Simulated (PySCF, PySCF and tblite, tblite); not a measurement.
# (CF3)2CHOH (HFIP) (C3H2F6O): conformers and averaged spectra, part 2 of 2

PySCF and tblite. Atoms count from 0. Earlier steps stand in the parts before.

## 10. Couplings, conformer 2: B3LYP/pcJ-1+pcSseg-1

Job settings and geometry (Å):

```
{"job": {"xc": "B3LYP", "basis": {"default": "pcSseg-1", "H": "pcJ-1", "F": "pcJ-1"}, "nuclei": ["H", "F", "P", "Si", "B"], "kind": "j"}, "charge": 0, "multiplicity": 1}
O     -0.028205     0.874431    -1.372505
C     -0.045869     0.439823    -0.059670
C     -0.781914    -0.898630    -0.040271
F     -2.050621    -0.716340    -0.393009
F     -0.242079    -1.776808    -0.872057
F     -0.763786    -1.414300     1.189265
C      1.374078     0.359582     0.509795
F      2.095996    -0.610124    -0.031959
F      1.988932     1.523721     0.244181
F      1.363883     0.196820     1.827523
H      0.414485     1.729976    -1.406496
H     -0.609368     1.106676     0.622032
```

The log of the run:

```text
coarse grid: 12104 points
cycle   1  E = -789.3808590210  dE =  1.879e+00  |g| = 1.410e+00  |ddm| = 2.941e+00
cycle   2  E = -788.8724929891  dE =  5.084e-01  |g| = 2.336e+00  |ddm| = 1.955e+00
cycle   3  E = -789.6960788407  dE = -8.236e-01  |g| = 9.500e-02  |ddm| = 1.310e+00
cycle   4  E = -789.6969781134  dE = -8.993e-04  |g| = 7.021e-02  |ddm| = 1.063e-01
cycle   5  E = -789.6978499126  dE = -8.718e-04  |g| = 1.368e-02  |ddm| = 4.490e-02
cycle   6  E = -789.6978724867  dE = -2.257e-05  |g| = 4.688e-03  |ddm| = 9.493e-03
cycle   7  E = -789.6978763007  dE = -3.814e-06  |g| = 4.658e-04  |ddm| = 3.431e-03
final grid: 125200 points
cycle   8  E = -789.7954334727  dE = -2.394e-04  |g| = 7.878e-03  |ddm| = 2.022e-02
cycle   9  E = -789.7954228851  dE =  1.059e-05  |g| = 1.153e-02  |ddm| = 9.737e-03
cycle  10  E = -789.7954418982  dE = -1.901e-05  |g| = 4.387e-04  |ddm| = 5.811e-03
cycle  11  E = -789.7954419119  dE = -1.375e-08  |g| = 3.311e-04  |ddm| = 4.873e-04
cycle  12  E = -789.7954419319  dE = -1.996e-08  |g| = 6.006e-05  |ddm| = 2.489e-04
cycle  13  E = -789.7954419324  dE = -5.143e-10  |g| = 1.404e-05  |ddm| = 3.727e-05
converged SCF energy = -789.7954419324

Indirect spin-spin couplings (Hz)
  i      j    bonds     total        FC       PSO       DSO        SD
  3 F    4 F    2     48.791    39.064   -38.064    -0.135    47.925
  3 F    5 F    2     78.371    36.250   -10.646    -0.146    52.913
  3 F    7 F    4      2.310     3.488     0.174    -1.148    -0.205
  3 F    8 F    4     11.399     7.401     0.106    -1.117     5.009
  3 F    9 F    4      1.128     2.665    -0.403    -0.932    -0.202
  3 F   10 H    4     -1.185    -0.799     1.546    -1.789    -0.143
  3 F   11 H    3      3.204     2.849     0.138     0.798    -0.581
  4 F    5 F    2     56.364    29.879   -23.095    -0.027    49.607
  4 F    7 F    4     22.785    23.866    -3.906     1.334     1.491
  4 F    8 F    4      1.935     4.026    -0.770    -0.963    -0.357
  4 F    9 F    4      3.279    -0.293     3.406    -0.594     0.760
  4 F   10 H    4     -1.169    -0.809     1.717    -1.909    -0.168
  4 F   11 H    3     13.926    14.106     1.537    -1.833     0.116
  5 F    7 F    4      1.068    -0.428     2.864     0.243    -1.611
  5 F    8 F    4      0.899     1.101     1.095    -1.093    -0.204
  5 F    9 F    4     24.561    29.932    -9.054     1.268     2.416
  5 F   10 H    4      5.055     5.275     1.584    -1.953     0.150
  5 F   11 H    3     -1.123    -1.376     0.094     0.727    -0.568
  7 F    8 F    2     65.781    41.497   -27.026    -0.058    51.367
  7 F    9 F    2     42.914    30.031   -34.143    -0.067    47.093
  7 F   10 H    4      0.255     0.203     0.869    -0.567    -0.250
  7 F   11 H    3     19.974    20.251     1.459    -1.778     0.042
  8 F    9 F    2     81.300    41.143   -11.306    -0.127    51.591
  8 F   10 H    4     -2.863    -2.504    -2.434     2.560    -0.486
  8 F   11 H    3     -0.117    -0.901     0.845     0.337    -0.398
  9 F   10 H    4     -1.252    -0.194     0.503    -1.292    -0.269
  9 F   11 H    3      0.700     0.733    -0.410     1.111    -0.735
 10 H   11 H    3      1.628     1.690     0.053    -0.116         -
```

Wall time 54 s (1 thread of Intel Xeon 6975P-C, shared host); peak memory 1.1 GiB.

In short: HOMO -9.12 eV, LUMO 0.38 eV; dipole 2.48 D.

## 11. Boltzmann average: properties at PBE0/pcSseg-1 in chloroform

Job settings and geometry (Å):

```
{"job": {"study": "conf", "smiles": "OC(C(F)(F)F)C(F)(F)F", "search": {"seed": 3760, "n_embed": 90, "ff_keep": 14, "window": 3.0, "nmax": 8, "temps": [200, 250, 298.15, 350, 400], "t_ref": 298.15, "order": 0.0005, "geom": true}, "level": {"nmr": {"xc": "PBE0", "basis": "pcSseg-1", "solvent": "chloroform"}, "sp": {"xc": "PBE0", "basis": "def2-SVPD", "solvent": "chloroform"}, "j": {"xc": "B3LYP", "basis": {"default": "pcSseg-1", "H": "pcJ-1", "F": "pcJ-1"}, "nuclei": ["H", "F", "P", "Si", "B"], "top": 4}}, "kind": "conf"}, "charge": 0, "multiplicity": 1}
O      0.409462     1.386972    -0.828722
C      0.068904     0.518786     0.193582
C     -1.326096    -0.062869    -0.053479
F     -1.679893    -0.949462     0.868363
F     -2.224100     0.914702    -0.056342
F     -1.369608    -0.660208    -1.249958
C      1.158884    -0.541631     0.373385
F      1.319478    -1.238231    -0.756641
F      2.313585     0.051555     0.651602
F      0.881440    -1.394056     1.352850
H      0.429676     0.883007    -1.653487
H      0.019467     1.090752     1.132819
```

The log of the run:

```text
conformer  sym    E(xTB)   E(DFT)   G(298.15 K)  weight  dipole/D
    1     Cs      0.000    0.000    0.000   0.6610    0.543
    2     C1      1.382    0.555    0.395   0.3391    2.945

mean shielding (ppm) by class
class atoms           200 K      250 K   298.15 K      350 K      400 K
  0 O  0            313.839    313.899    313.941    313.976    314.001
  1 C  1            112.908    112.825    112.766    112.718    112.683
  2 C  2,6           56.917     56.927     56.934      56.94     56.945
  3 F  3,4,5        267.629     267.57    267.528    267.494     267.47
  4 H  10            29.183     29.178     29.175     29.173     29.171
  5 H  11             27.09      27.08     27.074     27.068     27.064
```

Wall time 2.9 min (1 thread of Intel Xeon 6975P-C, shared host). This counts the runs that the step sums up.

The search (ETKDG and KDG, MMFF94s, GFN2-xTB) embedded 90 structures, kept 2 distinct ones after the force field and 2 after xTB; 2 were carried on (window 3.0 kcal/mol at the search's own energies). Energies: PBE0/def2-SVPD in chloroform with D3(BJ).

The conformers at 298 K:

```csv
no.,group,mirror pair,ΔE xTB,ΔE DFT,ΔG,weight (%),μ (D),H10–O0–C1–C2 (°),"A, B, C (GHz)"
1,Cs,no,0.00,0.00,0.00,66.1,0.54,-62,"2.13, 1.06, 0.94"
2,C1,yes,1.38,0.56,0.40,33.9,2.94,179,"2.13, 1.06, 0.94"
```

Energies in kcal/mol. ΔG holds xTB vibrations and rotation, symmetry numbers and mirror pairs.

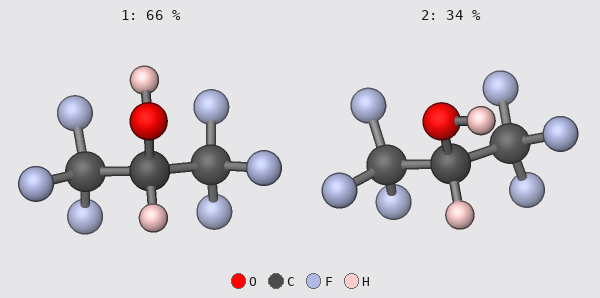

The conformers with their weights.

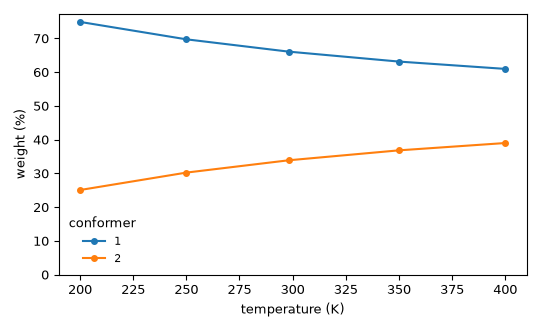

Weights against temperature.

How the weights hang on the way they are made:

```csv
scheme,1,2,mean μ (D)
DFT free energy,66,34,1.36
"DFT energy, symmetry counted",56,44,1.60
DFT energy alone,72,28,1.22
"xTB energy, symmetry counted",84,16,0.93
xTB free energy,89,11,0.81
lowest conformer only,100,0,0.54
equal weights,50,50,1.74
conformers found from three starts alone,0,100,2.94
```

Shifts against references run at the same level ($^{19}$F CFCl3 179.6, $^{17}$O H2O 341.0, $^{13}$C TMS 185.2, $^{1}$H TMS 31.25 ppm of shielding), by class of atoms, at 298 K:

```csv
atoms,environment,no. 1,no. 2,average,measured
"C2, C6",CF3 carbon,128.3,128.1,128.2,–
C1,sp3 CH bonded to O,71.9,73.5,72.4,–
H11,hydrogen on an sp3 CH bonded to O,4.11,4.29,4.17,–
H10,hydrogen on an alcohol oxygen,2.04,2.12,2.07,–
O0,alcohol oxygen,27.4,26.3,27.0,–
"F3, F4, F5 and 3 more",fluorine of a CF3 group,-88.3,-87.2,-87.9,-75.1
```

Measured: G. Saielli, R. Bini, A. Bagno, Computational 19F NMR. 2. Organic compounds, RSC Adv. 2014, ESI (exp. from Berger-Braun-Kalinowski 1994 and Everett 1995).

Couplings (Hz, B3LYP/pcJ-1+pcSseg-1; one pair named for each class, the eight largest averages at most for each number of bonds), from conformers that hold 100 % of the weight:

```csv
pair,bonds,no. 1,no. 2,average
F3–F4,2,63.0,62.2,62.8
H10–H11,3,17.6,1.6,12.2
F3–H11,3,5.6,6.1,5.7
F3–F7,4,9.3,7.7,8.8
F3–H10,4,-0.8,-0.2,-0.6
```

Effective distances for nuclear Overhauser effects, ⟨r⁻⁶⟩^(−1/6) as a mean over all pairs of two classes, so longer than the nearest pair where a class holds remote atoms (Å): H10···H11 2.59.

## 12. Shieldings, conformer 1: PBE0/pcSseg-1 in dimethylsulfoxide

Job settings and geometry (Å):

```
{"job": {"xc": "PBE0", "basis": "pcSseg-1", "solvent": "dimethylsulfoxide", "kind": "nmr", "pop": false}, "charge": 0, "multiplicity": 1}
O      0.409462     1.386972    -0.828722
C      0.068904     0.518786     0.193582
C     -1.326096    -0.062869    -0.053479
F     -1.679893    -0.949462     0.868363
F     -2.224100     0.914702    -0.056342
F     -1.369608    -0.660208    -1.249958
C      1.158884    -0.541631     0.373385
F      1.319478    -1.238231    -0.756641
F      2.313585     0.051555     0.651602
F      0.881440    -1.394056     1.352850
H      0.429676     0.883007    -1.653487
H      0.019467     1.090752     1.132819
```

The log of the run:

```text
coarse grid: 12104 points
cycle   1  E = -788.6065521393  dE =  1.914e+00  |g| = 1.315e+00  |ddm| = 3.045e+00
cycle   2  E = -788.2696450416  dE =  3.369e-01  |g| = 2.005e+00  |ddm| = 1.699e+00
cycle   3  E = -788.8909782832  dE = -6.213e-01  |g| = 7.219e-02  |ddm| = 1.094e+00
cycle   4  E = -788.8915364486  dE = -5.582e-04  |g| = 4.887e-02  |ddm| = 7.080e-02
cycle   5  E = -788.8919652279  dE = -4.288e-04  |g| = 9.001e-03  |ddm| = 3.168e-02
cycle   6  E = -788.8919751364  dE = -9.908e-06  |g| = 3.169e-03  |ddm| = 5.962e-03
cycle   7  E = -788.8919768072  dE = -1.671e-06  |g| = 3.293e-04  |ddm| = 2.201e-03
final grid: 125200 points
cycle   8  E = -788.9974699867  dE = -5.988e-05  |g| = 8.409e-03  |ddm| = 2.521e-02
cycle   9  E = -788.9974577653  dE =  1.222e-05  |g| = 1.224e-02  |ddm| = 1.181e-02
cycle  10  E = -788.9974825012  dE = -2.474e-05  |g| = 4.681e-04  |ddm| = 6.635e-03
cycle  11  E = -788.9974825353  dE = -3.409e-08  |g| = 2.013e-04  |ddm| = 4.687e-04
cycle  12  E = -788.9974825423  dE = -6.952e-09  |g| = 6.367e-05  |ddm| = 1.589e-04
cycle  13  E = -788.9974825429  dE = -5.825e-10  |g| = 1.434e-05  |ddm| = 4.324e-05
converged SCF energy = -788.9974825429

GIAO shielding tensors (ppm)
atom      isotropic    diamagn.    paramagn.     s11        s22        s33       span
  0 O      315.226     388.812     -73.587    302.387    304.508    338.781     36.393
  1 C      113.458     247.807    -134.349     99.625    113.287    127.461     27.836
  2 C       56.762     241.913    -185.151     52.752     57.043     60.492      7.740
  3 F      268.515     473.037    -204.522    192.534    279.961    333.049    140.514
  4 F      262.155     471.034    -208.879    184.706    255.969    345.790    161.084
  5 F      274.478     474.320    -199.841    192.865    282.104    348.466    155.601
  6 C       56.768     242.001    -185.233     52.745     57.085     60.472      7.727
  7 F      274.818     474.391    -199.573    194.253    282.350    347.850    153.597
  8 F      262.874     471.021    -208.147    185.019    257.879    345.723    160.704
  9 F      267.411     472.983    -205.572    190.986    278.264    332.982    141.996
 10 H       28.959      31.268      -2.308     21.176     25.629     40.074     18.898
 11 H       26.986      28.102      -1.116     25.308     25.484     30.166      4.858
```

Run time: 17 s. Hardware: 1 thread of Intel Xeon 6975P-C, shared host; peak memory 1.1 GiB.

This run: HOMO -9.24 eV, LUMO 1.58 eV; dipole 0.51 D.

## 13. Single-point energy, conformer 1: wB97X/def2-SVP in dimethylsulfoxide

The job, as its differences from that of step 12:

```diff
@@ -1,2 +1,2 @@
-{"job": {"xc": "PBE0", "basis": "pcSseg-1", "solvent": "dimethylsulfoxide", "kind": "nmr", "pop": false}, "charge": 0, "multiplicity": 1}
+{"job": {"xc": "wB97X", "basis": "def2-SVP", "solvent": "dimethylsulfoxide", "kind": "sp"}, "charge": 0, "multiplicity": 1}
 O      0.409462     1.386972    -0.828722
```

The log of the run:

```text
coarse grid: 12104 points
cycle   1  E = -788.5457943802  dE =  2.073e+00  |g| = 1.455e+00  |ddm| = 3.629e+00
cycle   2  E = -788.5440929968  dE =  1.701e-03  |g| = 1.566e+00  |ddm| = 2.107e+00
cycle   3  E = -788.9354638220  dE = -3.914e-01  |g| = 7.282e-02  |ddm| = 1.067e+00
cycle   4  E = -788.9364460912  dE = -9.823e-04  |g| = 2.315e-02  |ddm| = 7.513e-02
cycle   5  E = -788.9365724782  dE = -1.264e-04  |g| = 7.175e-03  |ddm| = 3.093e-02
cycle   6  E = -788.9365825698  dE = -1.009e-05  |g| = 2.563e-03  |ddm| = 8.377e-03
cycle   7  E = -788.9365838870  dE = -1.317e-06  |g| = 5.576e-04  |ddm| = 2.982e-03
final grid: 125200 points
cycle   8  E = -789.0566983775  dE = -1.133e-04  |g| = 1.043e-02  |ddm| = 3.922e-02
cycle   9  E = -789.0567036267  dE = -5.249e-06  |g| = 9.319e-03  |ddm| = 1.448e-02
cycle  10  E = -789.0567163897  dE = -1.276e-05  |g| = 7.358e-04  |ddm| = 5.812e-03
cycle  11  E = -789.0567165048  dE = -1.151e-07  |g| = 2.389e-04  |ddm| = 8.809e-04
cycle  12  E = -789.0567165184  dE = -1.366e-08  |g| = 4.965e-05  |ddm| = 3.250e-04
cycle  13  E = -789.0567165191  dE = -6.346e-10  |g| = 2.463e-05  |ddm| = 6.987e-05
converged SCF energy = -789.0567165191
```

Run time: 7 s. Hardware: 1 thread of Intel Xeon 6975P-C, shared host; peak memory 0.86 GiB.

Key values: HOMO -11.53 eV, LUMO 4.37 eV; dipole 0.52 D.

## 14. Shieldings, conformer 2: PBE0/pcSseg-1 in dimethylsulfoxide

Job settings and geometry (Å):

```
{"job": {"xc": "PBE0", "basis": "pcSseg-1", "solvent": "dimethylsulfoxide", "kind": "nmr", "pop": false}, "charge": 0, "multiplicity": 1}
O     -0.028205     0.874431    -1.372505
C     -0.045869     0.439823    -0.059670
C     -0.781914    -0.898630    -0.040271
F     -2.050621    -0.716340    -0.393009
F     -0.242079    -1.776808    -0.872057
F     -0.763786    -1.414300     1.189265
C      1.374078     0.359582     0.509795
F      2.095996    -0.610124    -0.031959
F      1.988932     1.523721     0.244181
F      1.363883     0.196820     1.827523
H      0.414485     1.729976    -1.406496
H     -0.609368     1.106676     0.622032
```

The log of the run:

```text
coarse grid: 12104 points
cycle   1  E = -788.6084144193  dE =  1.917e+00  |g| = 1.308e+00  |ddm| = 3.046e+00
cycle   2  E = -788.2890170245  dE =  3.194e-01  |g| = 1.975e+00  |ddm| = 1.643e+00
cycle   3  E = -788.8896088301  dE = -6.006e-01  |g| = 7.073e-02  |ddm| = 1.050e+00
cycle   4  E = -788.8901965644  dE = -5.877e-04  |g| = 4.435e-02  |ddm| = 6.972e-02
cycle   5  E = -788.8905658579  dE = -3.693e-04  |g| = 8.262e-03  |ddm| = 3.022e-02
cycle   6  E = -788.8905745700  dE = -8.712e-06  |g| = 2.911e-03  |ddm| = 5.094e-03
final grid: 125200 points
cycle   7  E = -788.9958846963  dE = -5.922e-05  |g| = 9.779e-03  |ddm| = 2.380e-02
cycle   8  E = -788.9958682398  dE =  1.646e-05  |g| = 1.427e-02  |ddm| = 1.335e-02
cycle   9  E = -788.9959006344  dE = -3.239e-05  |g| = 3.793e-04  |ddm| = 7.671e-03
cycle  10  E = -788.9959006561  dE = -2.164e-08  |g| = 1.622e-04  |ddm| = 3.995e-04
cycle  11  E = -788.9959006604  dE = -4.325e-09  |g| = 4.191e-05  |ddm| = 1.191e-04
cycle  12  E = -788.9959006606  dE = -2.128e-10  |g| = 1.428e-05  |ddm| = 2.622e-05
converged SCF energy = -788.9959006606

GIAO shielding tensors (ppm)
atom      isotropic    diamagn.    paramagn.     s11        s22        s33       span
  0 O      316.836     388.066     -71.230    278.857    309.366    362.285     83.428
  1 C      111.804     246.206    -134.402    100.121    108.984    126.307     26.186
  2 C       57.323     240.267    -182.944     52.409     57.312     62.250      9.841
  3 F      260.339     471.435    -211.096    180.897    255.455    344.665    163.768
  4 F      274.754     472.615    -197.861    198.086    284.863    341.313    143.227
  5 F      264.581     473.229    -208.648    186.661    268.879    338.202    151.540
  6 C       56.547     242.974    -186.426     52.489     56.412     60.740      8.251
  7 F      276.873     473.055    -196.182    202.777    285.312    342.531    139.753
  8 F      264.399     471.913    -207.514    178.825    263.450    350.921    172.096
  9 F      263.427     472.713    -209.286    185.731    270.853    333.698    147.967
 10 H       28.839      30.102      -1.263     18.407     25.849     42.262     23.855
 11 H       26.775      28.829      -2.054     24.746     25.716     29.862      5.116
```

Run time: 17 s. Hardware: 1 thread of Intel Xeon 6975P-C, shared host; peak memory 1.1 GiB.

In short: HOMO -9.08 eV, LUMO 1.42 eV; dipole 3.05 D.

## 15. Single-point energy, conformer 2: wB97X/def2-SVP in dimethylsulfoxide

The job, as its differences from that of step 14:

```diff
@@ -1,2 +1,2 @@
-{"job": {"xc": "PBE0", "basis": "pcSseg-1", "solvent": "dimethylsulfoxide", "kind": "nmr", "pop": false}, "charge": 0, "multiplicity": 1}
+{"job": {"xc": "wB97X", "basis": "def2-SVP", "solvent": "dimethylsulfoxide", "kind": "sp"}, "charge": 0, "multiplicity": 1}
 O     -0.028205     0.874431    -1.372505
```

The log of the run:

```text
coarse grid: 12104 points
cycle   1  E = -788.5494643395  dE =  2.076e+00  |g| = 1.446e+00  |ddm| = 3.627e+00
cycle   2  E = -788.5554110507  dE = -5.947e-03  |g| = 1.543e+00  |ddm| = 2.049e+00
cycle   3  E = -788.9345209999  dE = -3.791e-01  |g| = 7.342e-02  |ddm| = 1.036e+00
cycle   4  E = -788.9355117334  dE = -9.907e-04  |g| = 2.248e-02  |ddm| = 7.399e-02
cycle   5  E = -788.9356331476  dE = -1.214e-04  |g| = 6.939e-03  |ddm| = 3.036e-02
cycle   6  E = -788.9356426914  dE = -9.544e-06  |g| = 2.422e-03  |ddm| = 7.937e-03
final grid: 125200 points
cycle   7  E = -789.0557492678  dE = -1.148e-04  |g| = 1.079e-02  |ddm| = 3.829e-02
cycle   8  E = -789.0557538439  dE = -4.576e-06  |g| = 9.973e-03  |ddm| = 1.487e-02
cycle   9  E = -789.0557683869  dE = -1.454e-05  |g| = 7.223e-04  |ddm| = 6.275e-03
cycle  10  E = -789.0557684957  dE = -1.088e-07  |g| = 2.598e-04  |ddm| = 8.773e-04
cycle  11  E = -789.0557685101  dE = -1.439e-08  |g| = 6.657e-05  |ddm| = 3.064e-04
cycle  12  E = -789.0557685110  dE = -9.520e-10  |g| = 2.256e-05  |ddm| = 7.276e-05
converged SCF energy = -789.0557685110
```

It took 7 s on 1 thread of Intel Xeon 6975P-C, shared host; peak memory 0.87 GiB.

In short: HOMO -11.39 eV, LUMO 4.17 eV; dipole 3.01 D.

## 16. Boltzmann average: properties at PBE0/pcSseg-1 in dimethylsulfoxide

Job settings and geometry (Å):

```
{"job": {"study": "conf", "smiles": "OC(C(F)(F)F)C(F)(F)F", "search": {"seed": 3760, "n_embed": 90, "ff_keep": 14, "window": 3.0, "nmax": 8, "temps": [200, 250, 298.15, 350, 400], "t_ref": 298.15, "order": 0.0005, "geom": true}, "level": {"nmr": {"xc": "PBE0", "basis": "pcSseg-1", "solvent": "dimethylsulfoxide"}, "sp": {"xc": "wB97X", "basis": "def2-SVP", "solvent": "dimethylsulfoxide"}, "change": "PBE0/pcSseg-1; solvent dimethylsulfoxide; energies wB97X/def2-SVP", "top": 4}, "kind": "conf"}, "charge": 0, "multiplicity": 1}
O      0.409462     1.386972    -0.828722
C      0.068904     0.518786     0.193582
C     -1.326096    -0.062869    -0.053479
F     -1.679893    -0.949462     0.868363
F     -2.224100     0.914702    -0.056342
F     -1.369608    -0.660208    -1.249958
C      1.158884    -0.541631     0.373385
F      1.319478    -1.238231    -0.756641
F      2.313585     0.051555     0.651602
F      0.881440    -1.394056     1.352850
H      0.429676     0.883007    -1.653487
H      0.019467     1.090752     1.132819
```

The log of the run:

```text
conformer  sym    E(xTB)   E(DFT)   G(298.15 K)  weight  dipole/D
    1     Cs      0.000    0.000    0.000   0.6757    0.517
    2     C1      1.382    0.595    0.435   0.3242    3.006

mean shielding (ppm) by class
class atoms           200 K      250 K   298.15 K      350 K      400 K
  0 O  0              315.6    315.686    315.748    315.798    315.835
  1 C  1            113.073    112.985    112.922     112.87    112.832
  2 C  2,6           56.805     56.814      56.82     56.825     56.829
  3 F  3,4,5        268.147    268.095    268.057    268.027    268.004
  4 H  10            28.932     28.925     28.921     28.917     28.914
  5 H  11            26.937     26.926     26.918     26.911     26.906
```

It took 48 s on 1 thread of Intel Xeon 6975P-C, shared host. This counts the runs that the step sums up.

Against the first level, at 298 K (shifts, ppm; largest changes first):

```csv
atoms,PBE0/pcSseg-1 in chloroform,PBE0/pcSseg-1 in dimethylsulfoxide,change
"C2, C6",128.2,128.7,+0.4
"F3, F4, F5 and 3 more",-87.9,-87.5,+0.4
O0,27.0,27.3,+0.3
H10,2.07,2.32,+0.25
C1,72.4,72.6,+0.2
H11,4.17,4.32,+0.15
```

Weights: from PBE0/def2-SVPD in chloroform energies 1: 66 %, 2: 34 %; from wB97X/def2-SVP in dimethylsulfoxide energies 1: 68 %, 2: 32 % (with a dispersion term where the level has one and the same thermal terms, so they don't follow from the SCF energies alone). Times: 2.9 min and 48 s.

## 17. What came out

This closing draws on all 2 parts.

```
                                              quantity                                                value
                                            conformers  2; the first in weight is no. 1 (Cs), 66 % at 298 K
                               root-mean-square dipole                                               1.77 D
averaged $^{13}$C shifts (PBE0/pcSseg-1 in chloroform)                                      128.2, 72.4 ppm
 averaged $^{1}$H shifts (PBE0/pcSseg-1 in chloroform)                                       4.17, 2.07 ppm
averaged $^{19}$F shifts (PBE0/pcSseg-1 in chloroform)                                            -87.9 ppm
```

At 298 K conformer 1 holds 66 % of the ensemble (75 % at 200 K, 61 % at 400 K). Among conformers over 5 %, H11 differs by 0.18 ppm, while the average moves by 0.03 ppm from 200 to 400 K. Against 1 measured $^{19}$F shift the average misses by 12.8 ppm, the leading conformer alone by 13.2 ppm. Vibration is missing from the shifts, so part of that gap is not the functional's. Among vicinal couplings, H10–H11 differs most between the conformers listed (17.6 for no. 1, 1.6 for no. 2; average 12.2 Hz). Protons on O, N, S or Se exchange and bind to solvent, so their values hold for the lone molecule only. Between PBE0/pcSseg-1 in chloroform and PBE0/pcSseg-1 in dimethylsulfoxide, C2 changes most, by 0.4 ppm; the energies behind both averages, dispersion terms included where typed, rank the same conformer first.
